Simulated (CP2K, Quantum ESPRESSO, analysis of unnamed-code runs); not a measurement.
# Where H_i (8-fold void) puts its levels in KCl (Fm-3m) (CP2K)

Question: at which Fermi levels does H_i (8-fold void) in KCl (Fm-3m) change its charge? Model: a cell of 64 host atoms with 1 H put in.

Main program and level: CP2K 2026.2; CP2K Gaussian and plane waves DFT, PBEsol, SR-DZVP basis, GTH potentials; charged supercells in a uniform background, point-charge correction with alignment at far sites; the defect is named by its starting site, which the atom put in leaves on relaxing, at some charges or all; energies and band edges count from a defect-free reference that was run again at each level.

### 1. Set-up

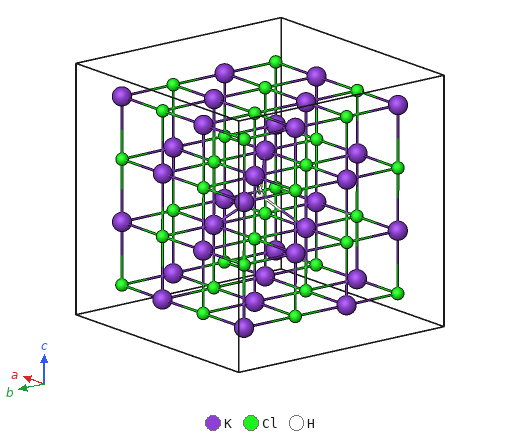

The starting structure, seen from a free direction (potassium purple, chlorine green, hydrogen white).

The cell holds 65 atoms: 32 K, 32 Cl and 1 H. Its edges and angles: a = 12.567 Å, b = 12.567 Å, c = 12.567 Å, α = 90.0°, β = 90.0°, γ = 90.0°. It derives from KCl (space group Fm-3m). Nearest the centre at fractional (0.624, 0.625, 0.125): H65 at 0.00 Å, Cl54 at 2.70 Å, Cl55 at 2.72 Å, K50 at 2.72 Å, K49 at 2.72 Å, Cl56 at 2.72 Å, Cl53 at 2.72 Å, K52 at 2.73 Å.

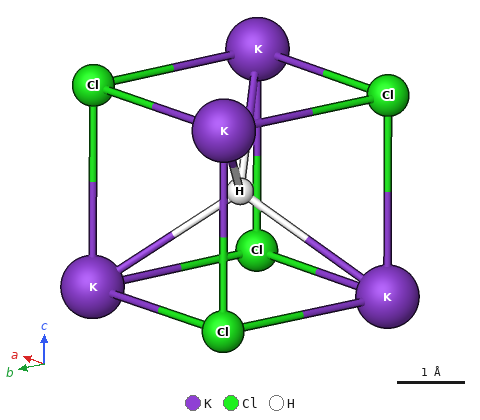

The atoms within 5 Å of the centre.

Known beforehand: the electronic dielectric constant, 2.39, and the static one, 5.29, from a response run on this crystal (DFPT, PBEsol, Quantum ESPRESSO) at that run's own cell.

The cell's shortest repeat is 12.6 Å.

The lattice is that of the generated start and is not relaxed at this level, so the cell is under some stress. The defect cells started from host positions that belonged to a slightly different cell and were relaxed from there (far atoms can keep part of that offset, which is not corrected); the defect-free reference was therefore run again, with its atoms relaxed in this cell from the symmetric sites after random displacements of about 0.02 Å, and all energies, band edges, site potentials and the largest displacements by state count from it. The distances above are those of the first positions.

### 2. Band edges

Levels are counted from the valence top, which comes from the defect-free supercell, zone centre alone; the energy of the host comes from the defect-free supercell at the defects' own k-points, so that the host's part of the sampling error cancels.

The reference run again (same program, basis, grids and k-point as the defect cells; input and log not shown here) gives a total energy of -37666.861 eV, 0.001 eV below the mismatched cell, a highest filled level at -0.102 eV and a lowest empty one at 4.912 eV on its own zero.

The gap at this level is 5.01 eV.

Test of the sampling: at the zone centre alone the host's energy lies 5 meV an atom above its value on a dense mesh of the primitive cell, both taken in plane waves, close enough for the relaxations.

### 3. Relaxing each charge state

Each state starts from the atoms near the defect displaced at random, so that no symmetry of the ideal site is imposed. An odd electron count needs spin polarisation, and the total moment is held fixed to keep the state apart from its neighbours in spin. Charge 0 is shown in full.

The input, defect.inp:

```
&GLOBAL
  PROJECT defect
  RUN_TYPE GEO_OPT
  PRINT_LEVEL LOW
&END GLOBAL
&FORCE_EVAL
  METHOD QS
  &DFT
    BASIS_SET_FILE_NAME BASIS_MOLOPT
    POTENTIAL_FILE_NAME GTH_POTENTIALS
    UKS T
    MULTIPLICITY 2
    &MGRID
      CUTOFF 500
      REL_CUTOFF 45
      NGRIDS 5
    &END MGRID
    &QS
      METHOD GPW
      EPS_DEFAULT 1.0E-10
      EXTRAPOLATION USE_PREV_P
    &END QS
    &SCF
      SCF_GUESS ATOMIC
      EPS_SCF 1.0E-5
      MAX_SCF 150
      ADDED_MOS 16 16
      CHOLESKY OFF
      EPS_EIGVAL 1.0E-7
      &DIAGONALIZATION ON
        ALGORITHM STANDARD
      &END DIAGONALIZATION
      &MIXING ON
        METHOD BROYDEN_MIXING
        ALPHA 0.2
        BETA 1.5
        NBUFFER 8
      &END MIXING
      &SMEAR ON
        METHOD FERMI_DIRAC
        ELECTRONIC_TEMPERATURE [K] 116.045
        FIXED_MAGNETIC_MOMENT 1
      &END SMEAR
    &END SCF
    &XC
      &XC_FUNCTIONAL
        &GGA_X_PBE_SOL
        &END GGA_X_PBE_SOL
        &GGA_C_PBE_SOL
        &END GGA_C_PBE_SOL
      &END XC_FUNCTIONAL
    &END XC
    &PRINT
      &KPOINTS ON
      &END KPOINTS
      &MULLIKEN ON
        &EACH
          QS_SCF 0
          GEO_OPT 0
          CELL_OPT 0
          MD 0
        &END EACH
        ADD_LAST NUMERIC
      &END MULLIKEN
      &MO ON
        ENERGIES T
        OCCUPATION_NUMBERS T
        &EACH
          QS_SCF 0
          GEO_OPT 0
          CELL_OPT 0
          MD 0
        &END EACH
        ADD_LAST NUMERIC
      &END MO
      &E_DENSITY_CUBE ON
        STRIDE 2 2 2
        &EACH
          QS_SCF 0
          GEO_OPT 0
          CELL_OPT 0
          MD 0
        &END EACH
        ADD_LAST NUMERIC
      &END E_DENSITY_CUBE
      &V_HARTREE_CUBE ON
        STRIDE 2 2 2
        &EACH
          QS_SCF 0
          GEO_OPT 0
          CELL_OPT 0
          MD 0
        &END EACH
        ADD_LAST NUMERIC
      &END V_HARTREE_CUBE
    &END PRINT
  &END DFT
  &SUBSYS
    &CELL
      A 12.5674852000 0.0000000000 0.0000000000
      B 0.0000000000 12.5674852000 0.0000000000
      C 0.0000000000 0.0000000000 12.5674852000
      PERIODIC XYZ
    &END CELL
    &COORD
      K   0.0056843250 -0.0080505031 -0.0055915812
      K   0.0097513250 3.1346624969 3.1363574187
      K   3.1323233250 -0.0051585031 3.1539334188
      K   3.1586213250 3.1360724969 -0.0012315812
      Cl  -0.0121556750 -0.0008465031 3.1348794187
      Cl  0.0182153250 3.1334484969 -0.0022535812
      Cl  3.1492623250 -0.0056275031 0.0134564188
      Cl  3.1486873250 3.1374064969 3.1420704188
      K   -0.0068396750 0.0066844969 6.2751234187
      K   0.0187873250 3.1424174969 9.4211894188
      K   3.1399923250 0.0044784969 9.4335014187
      K   3.1448753250 3.1414534969 6.2849264188
      Cl  0.0000253250 0.0018704969 9.4156564188
      Cl  0.0016593250 3.1476154969 6.2793114188
      Cl  3.1330213250 0.0015874969 6.2931414188
      Cl  3.1606083250 3.1441154969 9.4247654188
      K   0.0005783250 6.2802134969 -0.0047705812
      K   -0.0079346750 9.4206274969 3.1465134188
      K   3.1329563250 6.2778814969 3.1320814187
      K   3.1397323250 9.4170134969 0.0131994188
      Cl  -0.0071176750 6.2754674969 3.1387624187
      Cl  -0.0004676750 9.4196994969 0.0010814188
      Cl  3.1345243250 6.2761434969 -0.0085795812
      Cl  3.1331833250 9.4170534969 3.1518664188
      K   -0.0012226750 6.2819434969 6.2826744188
      K   0.0043453250 9.4260874969 9.4200444188
      K   3.1495963250 6.2882954969 9.4141814187
      K   3.1417793250 9.4277574969 6.2913414188
      Cl  0.0079273250 6.2843754969 9.4209204188
      Cl  0.0000803250 9.4243904969 6.2835184187
      Cl  3.1404573250 6.2841384969 6.2724764188
      Cl  3.1443923250 9.4299284969 9.4344964187
      K   6.2878653250 0.0066494969 0.0058054188
      K   6.2834193250 3.1321614969 3.1446484188
      K   9.4092623250 -0.0022255031 3.1353204188
      K   9.4403153250 3.1486074969 -0.0067455812
      Cl  6.2720303250 -0.0107355031 3.1465584188
      Cl  6.3006383250 3.1490734969 0.0029344188
      Cl  9.4267093250 0.0087594969 -0.0081705812
      Cl  9.4264823250 3.1394624969 3.1309974187
      K   6.2708603250 -0.0024345031 6.2917214187
      K   6.3010353250 3.1460154969 9.4238554187
      K   9.4259933250 0.0131474969 9.4114414187
      K   9.4210473250 3.1481424969 6.2750154187
      Cl  6.2834963250 0.0046924969 9.4330764187
      Cl  6.2840153250 3.1400454969 6.2847094188
      Cl  9.4123143250 0.0103784969 6.2732164188
      Cl  9.4414903250 3.1548734969 9.4204244188
      K   6.3122147656 6.2859494438 -0.0353990885
      K   6.2566841474 9.3752883044 3.1798468001
      K   9.4488397362 6.2446308200 3.1610013205
      K   9.4157947861 9.4698603793 0.0345113085
      Cl  6.2840499186 6.3223860595 3.1497858411
      Cl  6.2956300223 9.4400683333 0.0670488849
      Cl  9.4460070477 6.3247944994 -0.0287266236
      Cl  9.3852832896 9.4551167848 3.1431062988
      K   6.2820643250 6.2802664969 6.2775634187
      K   6.2809853250 9.4296804969 9.4425484188
      K   9.4238343250 6.2933944969 9.4229244188
      K   9.4212893250 9.4304294969 6.2897484188
      Cl  6.2842413250 6.2889884969 9.4204084188
      Cl  6.2818723250 9.4189754969 6.2990234188
      Cl  9.4215833250 6.2877974969 6.2842274187
      Cl  9.4227513250 9.4332474969 9.4275584187
      H   7.8161958683 7.8945479876 1.5865980014
    &END COORD
    &KIND K
      BASIS_SET DZVP-MOLOPT-SR-GTH-q9
      POTENTIAL GTH-PBE-q9
    &END KIND
    &KIND Cl
      BASIS_SET DZVP-MOLOPT-SR-GTH-q7
      POTENTIAL GTH-PBE-q7
    &END KIND
    &KIND H
      BASIS_SET DZVP-MOLOPT-SR-GTH-q1
      POTENTIAL GTH-PBE-q1
    &END KIND
    &PRINT
      &ATOMIC_COORDINATES ON
      &END ATOMIC_COORDINATES
      &CELL ON
      &END CELL
    &END PRINT
  &END SUBSYS
  &PRINT
    &FORCES ON
    &END FORCES
  &END PRINT
&END FORCE_EVAL
&MOTION
  &GEO_OPT
    OPTIMIZER BFGS
    MAX_ITER 80
    MAX_FORCE [eV*angstrom^-1] 0.04
    RMS_FORCE [eV*angstrom^-1] 0.04
    MAX_DR 5.0E-2
    RMS_DR 3.0E-2
  &END GEO_OPT
  &PRINT
    &TRAJECTORY ON
    &END TRAJECTORY
    &CELL ON
    &END CELL
    &FORCES ON
    &END FORCES
    &RESTART OFF
    &END RESTART
    &RESTART_HISTORY OFF
    &END RESTART_HISTORY
  &END PRINT
&END MOTION
```

Run with:

```console
OMP_NUM_THREADS=1 cp2k.psmp -i defect.inp -o defect.out
```

Numbers of over 12 decimals in the logs are rounded to 6 here.

Log:

```text
CP2K| version string:                                       CP2K version 2026.2
 CP2K| Input file name                                                defect.inp

[...]
GLOBAL| Basis set file name                                        BASIS_MOLOPT
 GLOBAL| Potential file name                                      GTH_POTENTIALS
[...]
GLOBAL| Project name                                                     defect
 GLOBAL| Run type                                                        GEO_OPT
[...]
GLOBAL| Total number of message passing processes                             1
 GLOBAL| Number of threads for this process                                    1
[...]
CELL| Volume [angstrom^3]:                                          1984.929779
 CELL| Vector a [angstrom]:      12.567     0.000     0.000   |a| =    12.567485
 CELL| Vector b [angstrom]:       0.000    12.567     0.000   |b| =    12.567485
 CELL| Vector c [angstrom]:       0.000     0.000    12.567   |c| =    12.567485
 CELL| Angle (b,c), alpha [degree]:                                    90.000000
 CELL| Angle (a,c), beta  [degree]:                                    90.000000
 CELL| Angle (a,b), gamma [degree]:                                    90.000000
 CELL| Numerically orthorhombic:                                             YES
 CELL| Periodicity                                                           XYZ

[...]
TOTAL NUMBERS AND MAXIMUM NUMBERS

  Total number of            - Atomic kinds:                                   3
                             - Atoms:                                         65
                             - Shell sets:                                    65
                             - Shells:                                       355
                             - Primitive Cartesian functions:                325
                             - Cartesian basis functions:                    933
                             - Spherical basis functions:                    869

  Maximum angular momentum of- Orbital basis functions:                        2
                             - Local part of the GTH pseudopotential:          2
                             - Non-local part of the GTH pseudopotential:      3

 MODULE QUICKSTEP: ATOMIC COORDINATES IN ANGSTROM

   Atom Kind Element         X             Y             Z       Z(eff)     Mass
[... as in the input ...]

 SCF PARAMETERS         Density guess:                                    ATOMIC
                        --------------------------------------------------------
                        max_scf:                                             150
                        max_scf_history:                                       0
                        max_diis:                                              4
                        --------------------------------------------------------
                        eps_scf:                                        1.00E-05
                        eps_scf_history:                                0.00E+00
                        eps_diis:                                       1.00E-01
                        eps_eigval:                                     1.00E-07
                        --------------------------------------------------------
                        level_shift [a.u.]:                             0.000000
                        added MOs                                        16   16
                        --------------------------------------------------------
                        Mixing method:                            BROYDEN_MIXING
                                                charge density mixing in g-space
                        --------------------------------------------------------
                        Smear method:                                FERMI_DIRAC
                        Electronic temperature [K]:                        116.0
                        Electronic temperature [a.u.]:                  3.67E-04
                        Accuracy threshold:                             1.00E-10
                        Fixed magnetic moment set to:                        1.0
                        --------------------------------------------------------
                        No outer SCF

 BFGS| Use rational function optimization for step estimation:                NO
 BFGS| Use model Hessian for initial guess:                                  YES
 BFGS| Restart Hessian:                                                       NO
 BFGS| Trust radius:                                                       0.472

[...]
***                     STARTING GEOMETRY OPTIMIZATION                      ***
 ***                                   BFGS                                  ***
[...]
Extrapolation method: initial_guess

 Spin 1

 Number of electrons:                                                        257
 Number of occupied orbitals:                                                257
 Number of molecular orbitals:                                               273

 Spin 2

 Number of electrons:                                                        256
 Number of occupied orbitals:                                                256
[...]
OPT| **************************************************************************

[...]
***                    GEOMETRY OPTIMIZATION COMPLETED                      ***
[...]
write_final_structure: Optimization converged, writing XYZ file gladly:
  defect-FINAL-1_3.xyz

 write_final_structure: Optimization converged, writing CIF file gladly:
  defect-FINAL-1_3.cif

 write_final_structure: Done!

                    Reevaluating energy at the minimum

 Extrapolation method: previous_p

 Spin 1

 Number of electrons:                                                        257
 Number of occupied orbitals:                                                257
 Number of molecular orbitals:                                               273

 Spin 2

 Number of electrons:                                                        256
 Number of occupied orbitals:                                                256
 Number of molecular orbitals:                                               272

 Number of orbital functions:                                                869
 Number of independent orbital functions:                                    869

 SCF WAVEFUNCTION OPTIMIZATION

  Step     Update method    Convergence         Total energy    Change
  ------------------------------------------------------------------------------
     1 Broy./Diag. 0.20E+00     0.00000837     -1384.7120346816 -1.38E+03

  *** SCF run converged in     1 steps ***

  Electronic density on regular grids:       -512.9999999978        0.0000000022
  Core density on regular grids:              512.9999999625       -0.0000000375
  Total charge density on r-space grids:       -0.0000000353
  Total charge density g-space grids:          -0.0000000353

  Overlap energy of the core charge distribution:               0.000000
  Self energy of the core charge distribution:              -2908.225294
  Core Hamiltonian energy:                                    680.277829
  Hartree energy:                                            1073.724955
  Exchange-correlation energy:                               -230.489524
  Electronic entropic energy:                                  -0.000000
  Fermi energy:                                                 0.141649

  Total energy:                                             -1384.712035
  Total energy (extrapolated to T->0):                      -1384.712035

 MO| ALPHA EIGENVALUES AND OCCUPATION NUMBERS
 MO|
 MO|  Index      Eigenvalue [a.u.]        Eigenvalue [eV]             Occupation
 [... lower levels ...]
 MO|    248              -0.008535              -0.232255               1.000000
 MO|    249              -0.008522              -0.231887               1.000000
 MO|    250              -0.008514              -0.231679               1.000000
 MO|    251              -0.008291              -0.225606               1.000000
 MO|    252              -0.008272              -0.225105               1.000000
 MO|    253              -0.008261              -0.224782               1.000000
 MO|    254              -0.003546              -0.096495               1.000000
 MO|    255              -0.003539              -0.096310               1.000000
 MO|    256              -0.003520              -0.095787               1.000000
 MO|    257               0.036700               0.998659               1.000000
[...]
MO| Sum:                                                             257.000000
 MO| E(Fermi):            0.171483 a.u.          4.666293 eV
 MO| Band gap:            0.146246 a.u.          3.979550 eV

 MO| BETA EIGENVALUES AND OCCUPATION NUMBERS
 MO|
 MO|  Index      Eigenvalue [a.u.]        Eigenvalue [eV]             Occupation
 [... lower levels ...]
[...]
MO|    268               0.271472               7.387134               0.000000
 MO|    269               0.271590               7.390331               0.000000
 MO|    270               0.271619               7.391120               0.000000
 MO|    271               0.272945               7.427224               0.000000
 MO|    272               0.273103               7.431501               0.000000
 MO| Sum:                                                             256.000000
 MO| E(Fermi):            0.111815 a.u.          3.042633 eV
 MO| Band gap:            0.126693 a.u.          3.447481 eV

  Integrated spin density:                                          1.0000000000
  Integrated absolute spin density:                                 1.0267888537

 The sum of alpha and beta density is written in Cube    file format to the file:

 defect-ELECTRON_DENSITY-1_3.cube

 The spin density is written in Cube    file format to the file:

 defect-SPIN_DENSITY-1_3.cube

 !-----------------------------------------------------------------------------!
                     Mulliken Population Analysis

 #  Atom  Element  Kind  Atomic population (alpha,beta) Net charge  Spin moment
       1     K        1         4.227564     4.227373     0.545063     0.000191
       2     K        1         4.227496     4.227326     0.545178     0.000170
       3     K        1         4.227549     4.227306     0.545145     0.000243
       4     K        1         4.227501     4.227289     0.545209     0.000212
       5     Cl       2         3.772551     3.772503    -0.545054     0.000048
       6     Cl       2         3.772608     3.772572    -0.545180     0.000036
       7     Cl       2         3.772570     3.772513    -0.545082     0.000057
       8     Cl       2         3.772584     3.772534    -0.545118     0.000050
       9     K        1         4.226662     4.227229     0.546109    -0.000568
      10     K        1         4.226610     4.227123     0.546267    -0.000513
[...]
61     Cl       2         3.772665     3.772703    -0.545368    -0.000038
      62     Cl       2         3.772630     3.772669    -0.545299    -0.000039
      63     Cl       2         3.772649     3.772686    -0.545335    -0.000037
      64     Cl       2         3.772677     3.772715    -0.545392    -0.000039
      65     H        3         0.735505     0.082939     0.181556     0.652566
 # Total charge and spin      257.000000   256.000000    -0.000000     1.000000

 !-----------------------------------------------------------------------------!

 ENERGY| Total FORCE_EVAL ( QS ) energy [hartree]          -1384.712035
```

The job ended after 27 min (1 thread of Arm Neoverse V2, shared host; peak memory 6.2 GiB).

The steps and moves of this run count from the displaced start.

[end of part 1 of 2]

[Logs are printed without paths, hosts, clocks, repeated set-up lines and the standing remarks that a program may print on its own settings, such as how far it seeks lower states.]

[Hosts, paths, dates, database ids (printed as entryN), source tags and the programs' standing remarks are cut or masked in the printed files.]

[For some hosts the program warned that the k-mesh of the response run may be too coarse for force constants and the static dielectric constant; such warnings are not shown here.]

[Charge tables in the logs are Mulliken or Hirshfeld populations, whose sizes and signs can differ; where basis functions stand at a vacancy, SIESTA counts their charge against the missing atom's valence.]

[In relaxation paths of CP2K, step 0 can be the structure after the first move, since the trajectory file begins there, and the last row can be the final structure solved once more.]

[This study's Quantum ESPRESSO runs used version 7.5.]
